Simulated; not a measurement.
**Single-point calculation of Nb$_{3}$N$_{5}$**

System: Nb$_{3}$N$_{5}$ (Cmcm, 16 atoms in the cell).
Method: DFT PBEsol, scalar-relativistic, plane waves, PAW, no spin polarisation.

The structure derives from a Materials Project entry. Figures and captions count atoms from 1; the log counts them from 0 in places.

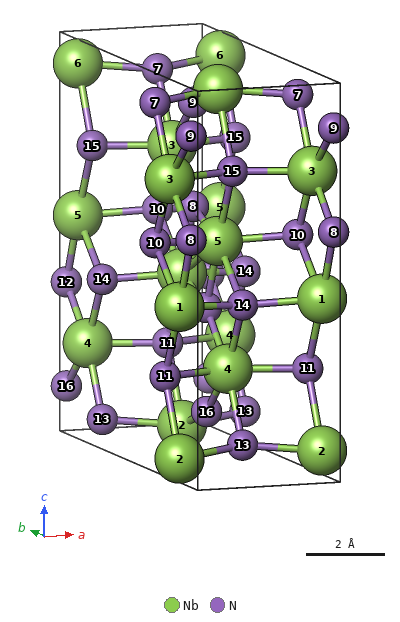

Fig. 1: The input geometry (ball-and-stick view of the cell 2 times as large as that of the calculation, set on its symmetry axes, seen slightly off an axis; atoms are numbered from 1 in the order of the input). An atom can appear more than once, as a periodic image. Near neighbours in the periodic cell (some may lie outside the picture): Nb has 6 N at 1.96 to 2.32 Å and 1 Nb at 2.99 Å; Nb has 6 N at 2.05 to 2.13 Å; N has 4 Nb at 2.05 to 2.32 Å; N has 3 Nb at 1.96 to 2.10 Å.

**Input file**
```yaml
crystal:
  lattice:
    - [1.9496357324, -5.1993838396, 0.0]
    - [1.9496357324, 5.1993838396, 0.0]
    - [0.0, 0.0, 10.39362921]
  atoms:
    - { symbol: Nb, position: [0.86917183, 0.13082817, 0.44025594] }
    - { symbol: Nb, position: [0.86917183, 0.13082817, 0.05974406] }
    - { symbol: Nb, position: [0.79771981, 0.20228019, 0.75] }
    - { symbol: Nb, position: [0.20228019, 0.79771981, 0.25] }
    - { symbol: Nb, position: [0.13082817, 0.86917183, 0.55974406] }
    - { symbol: Nb, position: [0.13082817, 0.86917183, 0.94025594] }
    - { symbol: "N", position: [0.69121402, 0.30878598, 0.92544992] }
    - { symbol: "N", position: [0.95260278, 0.04739722, 0.61962194] }
    - { symbol: "N", position: [0.95260278, 0.04739722, 0.88037806] }
    - { symbol: "N", position: [0.69121402, 0.30878598, 0.57455009] }
    - { symbol: "N", position: [0.76452702, 0.23547298, 0.25] }
    - { symbol: "N", position: [0.04739722, 0.95260278, 0.38037806] }
    - { symbol: "N", position: [0.30878598, 0.69121402, 0.07455009] }
    - { symbol: "N", position: [0.30878598, 0.69121402, 0.42544991] }
    - { symbol: "N", position: [0.23547298, 0.76452702, 0.75] }
    - { symbol: "N", position: [0.04739722, 0.95260278, 0.11962194] }
basis:
  ecutwfc: 420
kpoints:
  mp_grid: { grid: [6, 6, 2] }
hamiltonian:
  xc: pbesol
scf:
  occupations: { method: gaussian, width: 0.1 }
output:
  forces: true
  stress: true
  eigenvalues: true
```

Command:
```bash
dft run input.yaml --threads 4 --pin off --max-ram 10240MiB --backend cpu --events-out ev --progress --plain --runs-dir out
```

**The program's output**
```
Engine: dft, x86_64-unknown-linux-gnu
Pseudopotentials: kind: paw
Pseudopotential: Nb, paw, valence charge 13, recommended cutoff 420 eV (normal), Nb.paw
Pseudopotential: N, paw, valence charge 5, recommended cutoff 420 eV (normal), N.paw
Functional definition: PBEsol
  exchange = pbesol_x
  correlation = pbesol_c
Crystal: 16 atoms, lattice volume = 210.718 Å³
Basis set: ecut = 420 eV, 4157 PW (Γ), exchange–correlation on 80×80×144 points (8 copies of the dense FFT grid, shifted against one another)
Bands: 80, of which v1, the nominal top of the filled ones, is band 64 counted from 1 (63 counted from 0)
Symmetry: 8 space group operations
Space group: Cmcm (ITA 63), of the structure as read, at distance tolerance 6.0e-5 Å
k-points: 26 of 72
Non-local potential: Nb, projectors of the file, l = 0: 3, l = 1: 2, l = 2: 2, l = 3: 1
Non-local potential: N, projectors of the file, l = 0: 2, l = 1: 2, l = 2: 1
PAW form: soft (Blöchl's): semilocal exchange-correlation on the pseudo side does not see the compensation charge
PAW frozen core: Nb, regenerated for the run's functional, and the local potential with it (the file was generated under x = pbe(κ = 0.804, μ = 0.2195149727645171), c = pbe(β = 0.06672455060314922))
PAW frozen core: N, regenerated for the run's functional, and the local potential with it (the file was generated under x = pbe(κ = 0.804, μ = 0.2195149727645171), c = pbe(β = 0.06672455060314922))
PAW one-centre angular grid: Nb, 590 points (default); XC on 64 Gauss nodes
PAW one-centre angular grid: N, 110 points (default); XC on 64 Gauss nodes
Initial density: superposition of atomic densities (neutral atoms: chi_scale 0, normalization atom), corrected by the library's trained network
Initial wavefunctions: pseudopotential atomic-orbital guess
Functional: x = pbesol(κ = 0.804, μ = 0.12345679012345678), c = pbesol(β = 0.046)
SCF iter   1: F=—  HF=-30772.684564 eV  |F-HF|=—  |Δ(HF+E_count)|=         —  Δρ=1.14e-2  dr2=2.08e-1  ethr=1.77e-3  ⟨swp⟩=5.9  Hψ=8124  notcnv=0
preconditioner: auto → Resta (q_TF=auto, 2.511 Å⁻¹)  ε∞=8.5  [insulator: Δε(μ)=0.665 eV  Ē_g=8.337 eV  σ=0.100 eV  W_gap=1.00  n_scr=68 (ndim 8)  ℏωp=22.9 eV  f_vac=0.065  D(μ)=0.00/eV (n_scr^D=0)  ε∞_Penn≈8.5]
SCF iter   2: F=—  HF=-30772.647903 eV  |F-HF|=—  |Δ(HF+E_count)|=   3.67e-2  Δρ=4.65e-3  dr2=3.65e-2  ethr=1.63e-4  ⟨swp⟩=2.0  Hψ=3254  notcnv=0  defer=35
SCF iter   3: F=—  HF=-30772.641867 eV  |F-HF|=—  |Δ(HF+E_count)|=   6.04e-3  Δρ=2.47e-3  dr2=8.66e-3  ethr=2.85e-5  ⟨swp⟩=2.0  Hψ=2589  notcnv=0  defer=5
automatic band count: iteration 3 solves 74 bands in place of 80: the levels show a gap, and the empty bands left out lie too high to hold charge; the band table lists the bands solved (type scf.n_extra_bands for more)
SCF iter   4: F=—  HF=-30772.640221 eV  |F-HF|=—  |Δ(HF+E_count)|=   1.65e-3  Δρ=4.20e-4  dr2=4.09e-4  ethr=6.76e-6  ⟨swp⟩=2.0  Hψ=2787  notcnv=0  defer=5
SCF iter   5: F=—  HF=-30772.640266 eV  |F-HF|=—  |Δ(HF+E_count)|=   4.50e-5  Δρ=1.89e-4  dr2=1.09e-4  ethr=3.20e-7  ⟨swp⟩=2.0  Hψ=2776  notcnv=0  defer=5
SCF iter   6: F=—  HF=-30772.640266 eV  |F-HF|=—  |Δ(HF+E_count)|=   3.60e-7  Δρ=7.57e-5  dr2=1.76e-5  ethr=8.51e-8  ⟨swp⟩=2.0  Hψ=2852  notcnv=0  defer=5
SCF iter   7: F=—  HF=-30772.640101 eV  |F-HF|=—  |Δ(HF+E_count)|=   1.64e-4  Δρ=3.24e-5  dr2=2.86e-6  ethr=1.37e-8  ⟨swp⟩=2.0  Hψ=2866  notcnv=0  defer=9
SCF iter   8: F=—  HF=-30772.640102 eV  |F-HF|=—  |Δ(HF+E_count)|=   9.42e-7  Δρ=7.89e-6  dr2=1.97e-7  ethr=2.23e-9  ⟨swp⟩=2.0  Hψ=2643  notcnv=0  defer=9
SCF iter   9: F=-30772.640103 eV  HF=-30772.640103 eV  |F-HF|=1.71e-8  |Δ(HF+E_count)|=   1.52e-7  Δρ=3.24e-6  dr2=3.36e-8  ethr=7.81e-11  ⟨swp⟩=9.1  Hψ=7167  notcnv=0
SCF 1 converged in 9 iterations: F = -30772.640103 eV  dr2 = 3.36e-8
  greatest PAW one-centre occupation: 0.998 electrons in one spin orbital (limit 2), on the Nb atom at site 3 (counted from 0), in its partial waves of l = 0
SCF converged after 9 iterations
Free energy (F): -30772.640103 eV
Harris-Foulkes:  -30772.640103 eV  (|F-HF|=1.71e-8)
Internal energy: -30772.640103 eV  (E = F + TS)
E sigma→0 (E₀):  -30772.640103 eV
Fermi energy:    11.163501 eV
--- Per-component energies (eV) ---
  E_band       = -851.009811
  E_kinetic    = 3647.801893
  E_local      = -8433.121347  (includes V_loc(G=0)·N_el)
  E_nonlocal   = 1161.281368
  E_hartree    = 2815.325414
  E_xc         = -1636.683529
  E_vxc        = -2027.448613  (∫ρ·V_xc dr)
  E_paw        = -19319.621758  (= ΣΔE_a)
  E_vpaw       = -830.178127  (= ΣTr[D̂ρ^β])
  E_aug_tail   = 0.000944  (compensation charges beyond the density's cutoff)
  E_ewald      = -9009.036330
  E_core_change = 1.413242  (= ΣΔE_core)
  E_smearing   = -0.000000  (= −TS)
  E_closure    = 0.000000  (closes the sum)
  Σ components = -30772.640103   (vs F -30772.640103, Δ=0.00e0)
--- Forces (eV/Å), atoms counted from 1 ---
  atom   1  Nb    -0.00000000    -0.10141852     0.16018055
  atom   2  Nb    -0.00000000    -0.10141852    -0.16018055
  atom   3  Nb     0.00000000     0.12367031     0.00000000
  atom   4  Nb     0.00000000    -0.12367031     0.00000000
  atom   5  Nb     0.00000000     0.10141852    -0.16018055
  atom   6  Nb     0.00000000     0.10141852     0.16018055
  atom   7  N      0.00000000    -0.11584519    -0.05863305
  atom   8  N     -0.00000000    -0.11816601    -0.25722008
  atom   9  N     -0.00000000    -0.11816601     0.25722008
  atom  10  N      0.00000000    -0.11584519     0.05863305
  atom  11  N      0.00000000    -0.02090662     0.00000000
  atom  12  N      0.00000000     0.11816601     0.25722008
  atom  13  N      0.00000000     0.11584519     0.05863305
  atom  14  N      0.00000000     0.11584519    -0.05863305
  atom  15  N      0.00000000     0.02090662     0.00000000
  atom  16  N      0.00000000     0.11816601    -0.25722008
  max |Σ_I F_I| component: 1.39e-17 eV/Å
--- Stress (GPa, compression-positive) ---
       -7.924215       0.000000       0.000000
        0.000000      -9.525012       0.000000
        0.000000       0.000000      -9.262738
  P = ⅓ Tr σ = -8.9040 GPa (-89.040 kbar)
--- Band table (eV; the first three rows and the last of 26) ---
  k-point 0: bands = ["-44.5070", "-44.5039", "-44.3163", "-44.3136", "-44.2629", "-44.2625", "-20.8502", "-20.8274", "-20.7665", "-20.6547", "-20.6437", "-20.6327", "-20.6297", "-20.5825", "-20.4425", "-20.4206", "-20.3973", "-20.3917", "-20.3840", "-20.3818", "-20.3799", "-20.3518", "-20.2690", "-20.2389", "-3.8662", "-3.1302", "-3.0420", "-2.5750", "-2.5419", "-2.4778", "-2.0381", "-1.8626", "-1.7342", "-1.7163", "5.6240", "5.8052", "5.9676", "6.1673", "6.2584", "6.3972", "6.4666", "6.5060", "6.5761", "6.7615", "6.7706", "6.9296", "6.9722", "7.2203", "7.4900", "7.8419", "7.9002", "8.2182", "8.3568", "8.6225", "9.2268", "9.2643", "9.3725", "9.8079", "9.8193", "10.0026", "10.0394", "10.2278", "10.5910", "10.6784", "11.7606", "11.8880", "12.3139", "12.4716", "12.9754", "12.9885", "13.1255", "13.4048", "13.9411", "14.0139"]
  k-point 1: bands = ["-44.5054", "-44.5054", "-44.3149", "-44.3149", "-44.2627", "-44.2627", "-20.8379", "-20.8379", "-20.7279", "-20.7279", "-20.6493", "-20.6493", "-20.5836", "-20.5836", "-20.4114", "-20.4114", "-20.3923", "-20.3923", "-20.3832", "-20.3832", "-20.3790", "-20.3790", "-20.2579", "-20.2579", "-3.6194", "-3.6194", "-2.7617", "-2.7617", "-2.4198", "-2.4198", "-1.9461", "-1.9461", "-1.7415", "-1.7415", "5.7638", "5.7638", "6.0081", "6.0081", "6.2495", "6.2495", "6.3427", "6.3427", "6.7306", "6.7306", "7.0029", "7.0029", "7.1057", "7.1057", "7.6801", "7.6801", "7.7321", "7.7321", "9.1261", "9.1261", "9.2937", "9.2937", "9.6216", "9.6216", "9.7736", "9.7736", "10.0578", "10.0578", "10.3578", "10.3578", "11.8410", "11.8410", "12.6572", "12.6572", "12.7045", "12.7045", "13.4847", "13.4847", "13.5108", "13.5108"]
  k-point 2: bands = ["-44.5056", "-44.5030", "-44.3139", "-44.3119", "-44.2641", "-44.2636", "-20.8501", "-20.8254", "-20.7578", "-20.6887", "-20.6630", "-20.6506", "-20.6368", "-20.5854", "-20.4609", "-20.4375", "-20.4202", "-20.4029", "-20.3905", "-20.3849", "-20.3595", "-20.3412", "-20.2668", "-20.2470", "-3.6556", "-2.9247", "-2.8385", "-2.4293", "-2.4193", "-2.3591", "-1.9770", "-1.8572", "-1.6922", "-1.6785", "5.4867", "5.7991", "5.8549", "6.0301", "6.1224", "6.2618", "6.2963", "6.4563", "6.4784", "6.6300", "6.6627", "6.8338", "7.0300", "7.0810", "7.3181", "7.5354", "8.2320", "8.3202", "8.4589", "8.8895", "9.1311", "9.2590", "9.4394", "9.5524", "9.7399", "9.9853", "10.0124", "10.1528", "10.2232", "10.5554", "12.2074", "12.3912", "12.5933", "12.8210", "12.9165", "13.1982", "13.3725", "13.3822", "13.7377", "13.9510"]
  k-point 25: bands = ["-44.5050", "-44.5050", "-44.3007", "-44.3007", "-44.2775", "-44.2775", "-20.8294", "-20.8294", "-20.6536", "-20.6536", "-20.6522", "-20.6522", "-20.6289", "-20.6289", "-20.4717", "-20.4717", "-20.4404", "-20.4404", "-20.3509", "-20.3509", "-20.3113", "-20.3113", "-20.2864", "-20.2864", "-3.3125", "-3.3125", "-2.8564", "-2.8564", "-2.4914", "-2.4914", "-2.1222", "-2.1222", "-1.7118", "-1.7118", "5.5375", "5.5375", "5.8428", "5.8428", "6.0478", "6.0478", "6.3180", "6.3180", "6.9207", "6.9207", "7.0814", "7.0814", "7.2139", "7.2139", "8.1853", "8.1853", "8.6791", "8.6791", "8.8230", "8.8230", "8.8654", "8.8654", "9.3167", "9.3167", "9.3525", "9.3525", "9.7043", "9.7043", "10.2351", "10.2351", "11.8529", "11.8529", "12.9093", "12.9093", "13.0798", "13.0798", "13.5952", "13.5952", "14.0471", "14.0471"]
```

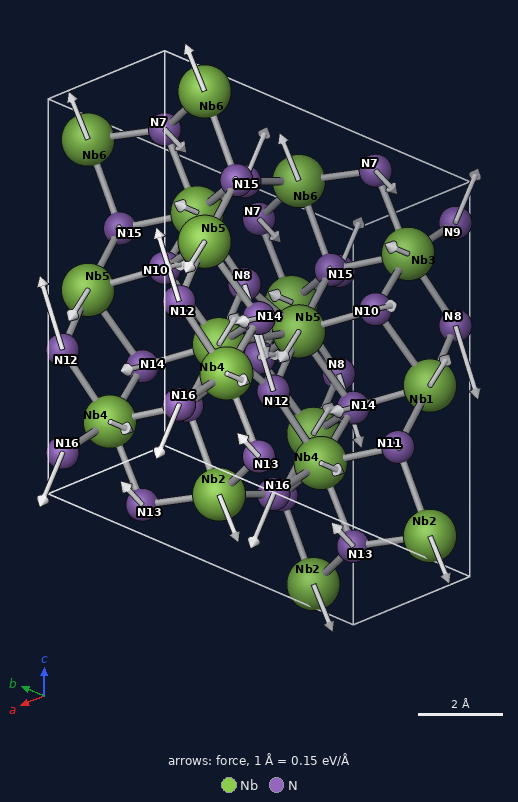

Fig. 2: Forces on the atoms as white arrows (ball-and-stick view of the cell 2 times as large as that of the calculation, set on its symmetry axes, seen at an oblique angle; atoms are numbered from 1 in the order of the input). The largest act on N8, N9, N12, N16 (0.28 eV/Å); Nb1, Nb2, Nb5, Nb6 (0.19 eV/Å); N7, N10, N13, N14 (0.13 eV/Å); Nb3, Nb4 (0.12 eV/Å). The geometry is not a stationary point of this energy.

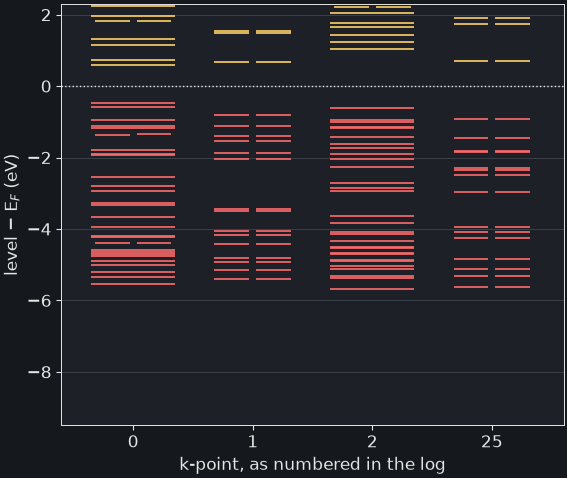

Fig. 3: Kohn–Sham levels near the Fermi level (dotted) at the few k-points that the log prints; levels within 0.02 eV of each other stand side by side. Among these points the highest filled and lowest empty levels are 1.08 eV apart; the gap on the full mesh, 0.74 eV, has an edge at a point that isn't printed.

**Summary**

```json
{"quantity": "outcome", "value": "converged"}
{"quantity": "space group (tolerance 0.01 Å)", "value": "Cmcm (63)"}
{"quantity": "electrons treated", "value": "128"}
{"quantity": "free energy", "value": "−30772.6401 eV"}
{"quantity": "Fermi energy", "value": "11.164 eV"}
{"quantity": "gap on the k-point mesh", "value": "0.74 eV"}
{"quantity": "pressure", "value": "−8.90 GPa"}
{"quantity": "largest force (length of the vector)", "value": "0.283 eV/Å"}
{"quantity": "hardware", "value": "4 threads of AMD EPYC (Zen 5), 32 GiB of memory available, shared host"}
{"quantity": "wall time", "value": "3.1 s (CPU time 12 s)"}
{"quantity": "peak memory", "value": "0.94 GiB"}
```

The cell is under a tension of 8.9 GPa at this level, so it is not at its equilibrium volume.
